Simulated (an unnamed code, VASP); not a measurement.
## Cross-check of NiTe2 between VASP and the unnamed code

One calculation is typed for both programs; each brings its own data sets and cutoff. How far apart do they land?

Calculated with the unnamed code; plane waves, with VASP 6.6.1 beside it; single point at r2SCAN and band structure at r2SCAN.

The database entry behind the starting cell is an old determination (1938), so it need not match the best structure at ambient conditions.

**1. Set-up**

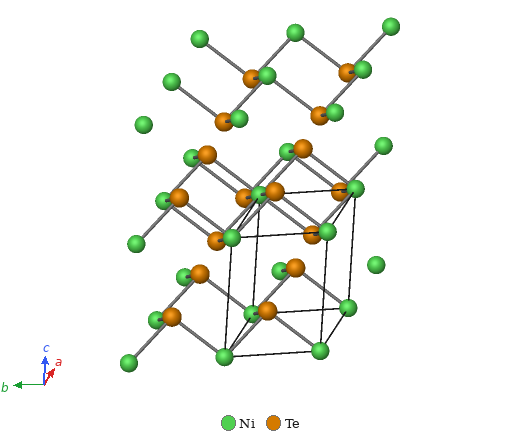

Start, viewed from a free direction; nickel green, tellurium orange. 2×2×2 cells are drawn. Bonds to atoms that aren't drawn are left out. Some periodic images of atoms are drawn too.

As a file:

```cif
data_structure
_symmetry_space_group_name_H-M 'P 1'
_symmetry_Int_Tables_number 1
_cell_length_a 3.8690
_cell_length_b 3.8690
_cell_length_c 5.3080
_cell_angle_alpha 90.000
_cell_angle_beta 90.000
_cell_angle_gamma 120.000
_cell_volume 68.81
loop_
_atom_site_label
_atom_site_type_symbol
_atom_site_fract_x
_atom_site_fract_y
_atom_site_fract_z
_atom_site_occupancy
Ni1 Ni 0.00000 0.00000 0.00000 1
Te2 Te 0.33333 0.66667 0.25000 1
Te3 Te 0.66667 0.33333 0.75000 1
```

**2. The unnamed code: single point, r2SCAN**

The unnamed code runs on its default PAW (the set named soft_2) files.

With cell and atoms fixed, the geometry can't cause a difference; cores, projectors, grids and the points listed under the comparison can.

The input, input.yaml:

```yaml
crystal:
  lattice:
    - [3.869, 0.0, 0.0]
    - [-1.9345, 3.3506522872, 0.0]
    - [0.0, 0.0, 5.308]
  atoms:
    - { symbol: Ni, position: [0.0, 0.0, 0.0], spin: 1.0 }
    - { symbol: Te, position: [0.3333333333, 0.6666666667, 0.25] }
    - { symbol: Te, position: [0.6666666667, 0.3333333333, 0.75] }
hamiltonian:
  xc: r2scan
  pseudopotentials: { kind: paw }
magnetization:
  spin_polarized: true
kpoints:
  mp_grid: { grid: [6, 6, 4] }
scf:
  occupations: { method: fermi_dirac, width: 0.05 }
  n_extra_bands: 6
output:
  forces: true
  stress: true
  eigenvalues: true
```

Command:

```bash
$ dft run input.yaml --threads 2 --pin off --max-ram 4608MiB --backend cpu --events-out ev --progress --plain --runs-dir out
```

Numbers of over 12 decimals in the logs are rounded to 6 here.

The log of the run:

```text
scf.n_extra_bands = 6 over 25 filled bands (N_el = 50.0): the run solves 31 bands
Engine: dft, aarch64-unknown-linux-gnu
Pseudopotentials: kind: paw
Pseudopotential: Ni, paw, valence charge 18, recommended cutoff 500 eV (meta_gga), Ni.paw
Pseudopotential: Te, paw, valence charge 16, recommended cutoff 500 eV (meta_gga), Te.paw
Functional definition: r2SCAN
  parameter k0 = 0.174
  parameter k1 = 0.065
  parameter a1 = 4.9479
  exchange = r2scan_x(k0 = k0, k1 = k1, a1 = a1)
  correlation = r2scan_c
Crystal: 3 atoms, lattice volume = 68.811 Å³
Basis set: ecut = 500 eV, 1693 PW (Γ), exchange–correlation on 120×120×160 points (64 copies of the dense FFT grid, shifted against one another)
Bands: 31, of which v1, the nominal top of the filled ones, is band 25 counted from 1 (24 counted from 0)
Symmetry: 12 space group operations
Space group: P-3m1 (ITA 164), of the structure as read, at distance tolerance 4.1e-5 Å
Magnetic group: BNS 164.85 (UNI 1315), of the structure as read, at distance tolerance 4.1e-5 Å
k-points: 24 of 144
Non-local potential: Ni, projectors of the file, l = 0: 3, l = 1: 2, l = 2: 3, l = 3: 1
Non-local potential: Te, projectors of the file, l = 0: 2, l = 1: 2, l = 2: 2, l = 3: 2
PAW form: soft (Blöchl's): semilocal exchange-correlation on the pseudo side does not see the compensation charge
PAW frozen core: Ni, regenerated for the run's functional (the file was generated under x = pbe(κ = 0.804, μ = 0.219515), c = pbe(β = 0.066725))
PAW frozen core: Te, regenerated for the run's functional (the file was generated under x = pbe(κ = 0.804, μ = 0.219515), c = pbe(β = 0.066725))
PAW one-centre angular grid: Ni, 590 points (default); XC on 160 Gauss nodes
PAW one-centre angular grid: Te, 590 points (default); XC on 160 Gauss nodes
Initial density: superposition of atomic densities (chi_scale 0.1, normalization cell)
Starting moments: Σ|m| = 1 μB on 1 of 3 sites
Initial wavefunctions: pseudopotential atomic-orbital guess
Functional: x = r2scan, c = r2scan; τ floored in thin density (d = 2e-4 eV/Å³)
SCF iter   1: F=—  HF=-19833.462429 eV  |F-HF|=—  |Δ(HF+E_count)|=         —  Δρ=4.24e-2 (↑1.29e-2 ↓4.24e-2)  dr2=2.19e0  dr2_τ=1.25e-2  dr2_m=1.98e-1  M=0.436 μB ∫|m|=0.789 μB  β_m=0.53  ethr=3.10e-3  ⟨swp⟩=6.9  Hψ=6292  notcnv=0
Mixer restart at iter 1: flushing history
preconditioner: auto → Kerker (q_TF=auto, 2.587 Å⁻¹)  [metal: Δε(μ)=0.068 eV  Ē_g=9.216 eV  σ=0.050 eV  W_gap=0.32  n_scr=22 (ndim 8)  ℏωp=21.0 eV  f_vac=0.004  D(μ)=1.72/eV (n_scr^D=8)]
spin=Collinear: Kerker preconditioning applied to the charge; magnetization (m = ρ↑ − ρ↓) channel mixes plain (no charge-response kernel on spin).
SCF iter   2: F=—  HF=-19834.611377 eV  |F-HF|=—  |Δ(HF+E_count)|=    1.15e0  Δρ=2.68e-2 (↑1.07e-2 ↓2.68e-2)  dr2=1.18e0  dr2_τ=2.21e-3  dr2_m=8.05e-2  M=0.375 μB ∫|m|=0.766 μB  β_m=0.30  ethr=3.10e-3  ⟨swp⟩=2.3  Hψ=2148  notcnv=0  defer=36  κ⁻¹=1.0e0(r=1)
SCF iter   3: F=—  HF=-19835.581599 eV  |F-HF|=—  |Δ(HF+E_count)|=   9.70e-1  Δρ=8.55e-3 (↑8.33e-3 ↓8.55e-3)  dr2=4.94e-1  dr2_τ=4.96e-4  dr2_m=6.95e-3  M=0.285 μB ∫|m|=0.653 μB  β_m=0.30  ethr=2.35e-3  ⟨swp⟩=3.0  Hψ=2294  notcnv=0  defer=36  κ⁻¹=7.1e-2(r=2)
SCF iter   4: F=—  HF=-19835.405787 eV  |F-HF|=—  |Δ(HF+E_count)|=   1.76e-1  Δρ=1.12e-2 (↑7.57e-3 ↓1.12e-2)  dr2=1.49e-1  dr2_τ=5.92e-4  dr2_m=3.23e-2  M=0.241 μB ∫|m|=0.571 μB  β_m=0.46  ethr=9.89e-4  ⟨swp⟩=3.0  Hψ=2421  notcnv=0  defer=31  κ⁻¹=1.3e-2(r=3)
SCF iter   5: F=—  HF=-19835.573661 eV  |F-HF|=—  |Δ(HF+E_count)|=         —  Δρ=7.84e-3 (↑7.84e-3 ↓2.34e-3)  dr2=2.27e-2  dr2_τ=3.47e-4  dr2_m=1.45e-2  M=0.223 μB ∫|m|=0.417 μB  β_m=1.00  ethr=2.98e-4  ⟨swp⟩=3.0  Hψ=3117  notcnv=0  defer=31
Mixer restart at iter 5: flushing history
SCF iter   6: F=—  HF=-19835.580599 eV  |F-HF|=—  |Δ(HF+E_count)|=   6.94e-3  Δρ=5.44e-3 (↑5.44e-3 ↓2.26e-3)  dr2=2.89e-2  dr2_τ=8.63e-5  dr2_m=1.80e-3  M=0.216 μB ∫|m|=0.373 μB  β_m=1.00  ethr=4.55e-5  ⟨swp⟩=2.1  Hψ=1864  notcnv=0  defer=29  κ⁻¹=1.0e0(r=1)
SCF iter   7: F=—  HF=-19835.590146 eV  |F-HF|=—  |Δ(HF+E_count)|=   9.55e-3  Δρ=3.90e-3 (↑3.90e-3 ↓1.82e-3)  dr2=1.79e-2  dr2_τ=7.11e-5  dr2_m=8.02e-4  M=0.209 μB ∫|m|=0.349 μB  β_m=1.00  ethr=4.55e-5  ⟨swp⟩=2.0  Hψ=1649  notcnv=0  defer=30  κ⁻¹=1.9e-1(r=2)
SCF iter   8: F=—  HF=-19835.606615 eV  |F-HF|=—  |Δ(HF+E_count)|=   1.65e-2  Δρ=9.34e-4 (↑9.34e-4 ↓6.92e-4)  dr2=1.87e-3  dr2_τ=3.94e-6  dr2_m=1.09e-4  M=0.181 μB ∫|m|=0.278 μB  β_m=1.00  ethr=3.57e-5  ⟨swp⟩=2.0  Hψ=2593  notcnv=0  defer=30  κ⁻¹=3.6e-3(r=3)
[...]
SCF iter  17: F=—  HF=-19835.611822 eV  |F-HF|=—  |Δ(HF+E_count)|=   5.17e-6  Δρ=3.14e-5 (↑1.09e-5 ↓3.14e-5)  dr2=2.00e-7  dr2_τ=1.04e-9  dr2_m=2.67e-7  M=0.117 μB ∫|m|=0.162 μB  β_m=1.00  ethr=1.40e-9  ⟨swp⟩=2.1  Hψ=2700  notcnv=0  defer=29  κ⁻¹=1.1e-5(r=8)
SCF iter  18: F=—  HF=-19835.611824 eV  |F-HF|=—  |Δ(HF+E_count)|=   1.78e-6  Δρ=1.96e-5 (↑1.33e-5 ↓1.96e-5)  dr2=1.71e-8  dr2_τ=6.04e-10  dr2_m=1.67e-7  M=0.117 μB ∫|m|=0.161 μB  β_m=1.00  ethr=3.99e-10  ⟨swp⟩=2.0  Hψ=2690  notcnv=0  defer=29  κ⁻¹=1.1e-6(r=8)
SCF iter  19: F=—  HF=-19835.611826 eV  |F-HF|=—  |Δ(HF+E_count)|=   2.13e-6  Δρ=1.01e-5 (↑1.01e-5 ↓9.26e-6)  dr2=9.93e-9  dr2_τ=2.50e-10  dr2_m=5.79e-8  M=0.116 μB ∫|m|=0.159 μB  β_m=1.00  ethr=3.41e-11  ⟨swp⟩=3.1  Hψ=3117  notcnv=0  defer=29  κ⁻¹=1.4e-7(r=8)
SCF iter  20: F=—  HF=-19835.611827 eV  |F-HF|=—  |Δ(HF+E_count)|=   7.26e-7  Δρ=8.56e-6 (↑7.07e-6 ↓8.56e-6)  dr2=4.84e-9  dr2_τ=1.62e-10  dr2_m=3.73e-8  M=0.115 μB ∫|m|=0.158 μB  β_m=1.00  ethr=1.99e-11  ⟨swp⟩=3.0  Hψ=2939  notcnv=0  defer=29  κ⁻¹=1.4e-6(r=8)
SCF iter  21: F=—  HF=-19835.611828 eV  |F-HF|=—  |Δ(HF+E_count)|=   1.56e-6  Δρ=6.11e-6 (↑3.43e-6 ↓6.11e-6)  dr2=4.98e-9  dr2_τ=5.20e-11  dr2_m=1.41e-8  M=0.114 μB ∫|m|=0.157 μB  β_m=1.00  ethr=9.68e-12  ⟨swp⟩=3.8  Hψ=4070  notcnv=0  defer=29  κ⁻¹=1.6e-7(r=8)
SCF iter  22: F=—  HF=-19835.611828 eV  |F-HF|=—  |Δ(HF+E_count)|=   2.26e-7  Δρ=6.33e-6 (↑1.24e-6 ↓6.33e-6)  dr2=1.45e-8  dr2_τ=4.01e-11  dr2_m=8.50e-9  M=0.114 μB ∫|m|=0.156 μB  β_m=1.00  ethr=9.68e-12  ⟨swp⟩=3.0  Hψ=3002  notcnv=0  defer=29  κ⁻¹=3.9e-7(r=8)
SCF iter  23: F=—  HF=-19835.611829 eV  |F-HF|=—  |Δ(HF+E_count)|=   1.87e-7  Δρ=1.20e-6 (↑4.54e-7 ↓1.20e-6)  dr2=1.31e-9  dr2_τ=2.81e-12  dr2_m=1.78e-10  M=0.113 μB ∫|m|=0.155 μB  β_m=1.00  ethr=9.68e-12  ⟨swp⟩=3.4  Hψ=3950  notcnv=0  defer=29  κ⁻¹=1.2e-6(r=8)
SCF iter  24: F=—  HF=-19835.611829 eV  |F-HF|=—  |Δ(HF+E_count)|=   1.37e-8  Δρ=1.32e-6 (↑1.32e-6 ↓1.21e-6)  dr2=1.89e-10  dr2_τ=8.61e-12  dr2_m=9.52e-10  M=0.113 μB ∫|m|=0.155 μB  β_m=1.00  ethr=2.62e-12  ⟨swp⟩=5.0  Hψ=5907  notcnv=0  κ⁻¹=1.7e-5(r=8)
SCF iter  25: F=—  HF=-19835.611829 eV  |F-HF|=—  |Δ(HF+E_count)|=   9.94e-9  Δρ=1.22e-6 (↑1.75e-7 ↓1.22e-6)  dr2=1.09e-9  dr2_τ=4.48e-12  dr2_m=1.97e-10  M=0.113 μB ∫|m|=0.155 μB  β_m=1.00  ethr=1.00e-12  ⟨swp⟩=3.1  Hψ=4060  notcnv=0  κ⁻¹=2.4e-5(r=8)
SCF iter  26: F=-19835.611829 eV  HF=-19835.611829 eV  |F-HF|=1.08e-9  |Δ(HF+E_count)|=   9.58e-9  Δρ=7.03e-7 (↑6.68e-7 ↓7.03e-7)  dr2=1.17e-9  dr2_τ=1.87e-12  dr2_m=6.02e-13  M=0.113 μB ∫|m|=0.155 μB  ethr=1.00e-12  ⟨swp⟩=4.5  Hψ=4904  notcnv=0
SCF 1 converged in 26 iterations: F = -19835.611829 eV  dr2 = 1.17e-9
  greatest PAW one-centre occupation: 1.001 electrons in one spin orbital (limit 2), on the Ni atom at site 0 (counted from 0), in its partial waves of l = 1
this state was not tested for a lower state beside it, because the mixer in use, unlike msr1, does not test its closes by its own steps (another_mixer; see scf.mixing.algorithm and scf.lower_state_search)
SCF converged after 26 iterations
Magnetization: 0.1132 μB (25.0566 up, 24.9434 down)
Absolute magnetization: 0.1557 μB (∫|ρ↑−ρ↓|, with the PAW one-centre terms)
Spin contamination: 0.0029 ħ² per cell (⟨S²⟩ above its minimum at these occupations)
Per-site moments (μB) at R_I (Å): [(0.108992, 1.071758), (-0.000278703, 1.071758), (-0.000278703, 1.071758)]
Free energy (F): -19835.611829 eV
Harris-Foulkes:  -19835.611829 eV  (|F-HF|=1.08e-9)
Internal energy: -19835.598843 eV  (E = F + TS)
E sigma→0 (E₀):  -19835.605336 eV
Entropy (-TS):   -0.012986 eV (-4.329 meV/atom)
Fermi energy:    12.137239 eV
--- Per-component energies (eV) ---
  E_band       = -872.568480
  E_kinetic    = 644.403742
  E_local      = -7053.288360  (includes V_loc(G=0)·N_el)
  E_nonlocal   = 22.684020
  E_hartree    = 3590.610746
  E_xc         = -309.003309
  E_vxc        = -340.021128  (∫ρ·V_xc dr)
  E_paw        = -11020.593027  (= ΣΔE_a)
  E_vpaw       = -1349.706108  (= ΣTr[D̂ρ^β])
  E_aug_tail   = 0.000173  (compensation charges beyond the density's cutoff)
  E_vtau       = 22.134619  (kinetic-family band-sum trace: ∫τ·v_τ [+ j·A + Jᵃ·Aᵃ] dr)
  E_ewald      = -5710.682471
  E_core_change = 0.269642  (= ΣΔE_core)
  E_smearing   = -0.012986  (= −TS)
  E_closure    = -0.000000  (closes the sum)
  Σ components = -19835.611829   (vs F -19835.611829, Δ=0.00e0)
--- Forces (eV/Å), atoms counted from 1 ---
  atom   1  Ni    -0.00000000    -0.00000000     0.00000000
  atom   2  Te    -0.00000000    -0.00000000    -0.29061297
  atom   3  Te     0.00000000     0.00000000     0.29061297
  max |Σ_I F_I| component: 2.89e-19 eV/Å
--- Stress (GPa, compression-positive) ---
       -0.703251       0.000000      -0.000000
       -0.000000      -0.703251       0.000000
       -0.000000       0.000000      -0.795645
  P = ⅓ Tr σ = -0.7340 GPa (-7.340 kbar)
--- Band table (eV; the first three rows and the last of 48) ---
  k-point 0 ↑: bands = [... 21 lower, 10.1354, 12.2819, 12.2819, 12.9201, 12.9201, 14.4206, 16.1412, 18.0473, ... 2 higher]
  k-point 1 ↑: bands = [... 21 lower, 10.1495, 11.9273, 11.9273, 13.0245, 13.3518, 13.3518, 16.5133, 18.2250, ... 2 higher]
  k-point 2 ↑: bands = [... 21 lower, 10.2199, 11.1864, 11.6975, 11.6975, 13.6748, 13.6748, 17.1583, 17.7595, ... 2 higher]
  k-point 23 ↓: bands = [... 21 lower, 9.6195, 9.8718, 10.1499, 10.1499, 14.2306, 14.2306, 19.3313, 19.3313, ... 2 higher]
```

Wall time 22 s (2 threads of Arm Neoverse V1, shared host); peak memory 0.59 GiB; 43 s of CPU time.

The run ends at a pressure of -0.73 GPa, with forces up to 0.29 eV/Å.

(Part 1 of 3 ends here.)

[Lines on the potential files, build, host, timing and source positions are cut from VASP's logs without a mark.]

[Logs are printed without paths, hosts, clocks, repeated set-up lines and the standing remarks that a program may print on its own settings, such as how far it seeks lower states.]

[Hosts, paths, dates, database ids (printed as entryN), source tags and the programs' standing remarks are cut or masked in the printed files.]
